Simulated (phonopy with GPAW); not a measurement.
# Vibrational modes of NbN

NbN in the hexagonal space group P6₃/mmc; a = 2.933 Å and c = 5.451 Å. Drawn are three of the zone-centre modes. The arrows give direction and relative size of each atom's displacement. Modes computed with LDA in GPAW and phonopy from the forces in 1 × 1 × 1 supercells with displaced atoms (18 × 18 × 8 k-points for the unit cell).

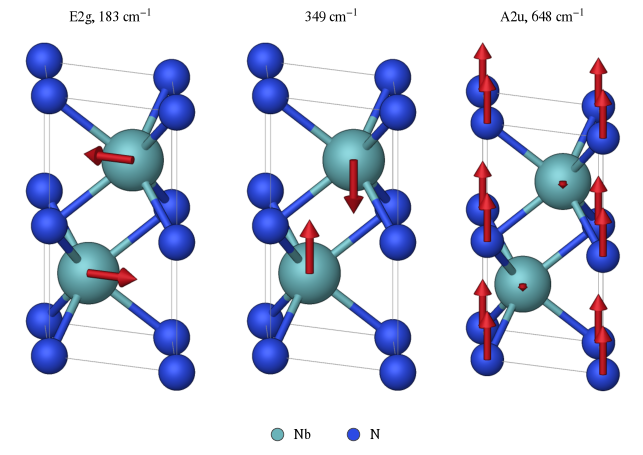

The E2g mode at 183 cm⁻¹ is twofold, so the motion can also point elsewhere; in it the N atoms stay at rest and the Nb atoms move. The mode at 349 cm⁻¹: the N atoms stay at rest and the Nb atoms move. The A2u mode at 648 cm⁻¹: N has 87 % of the kinetic energy.

Measured cost: 12 min on 4 MPI ranks of Arm Neoverse V1, shared host (GPAW, forces on displaced supercells, LDA, NbN, 4 atoms, k-mesh 18×18×8, supercell 1×1×1).
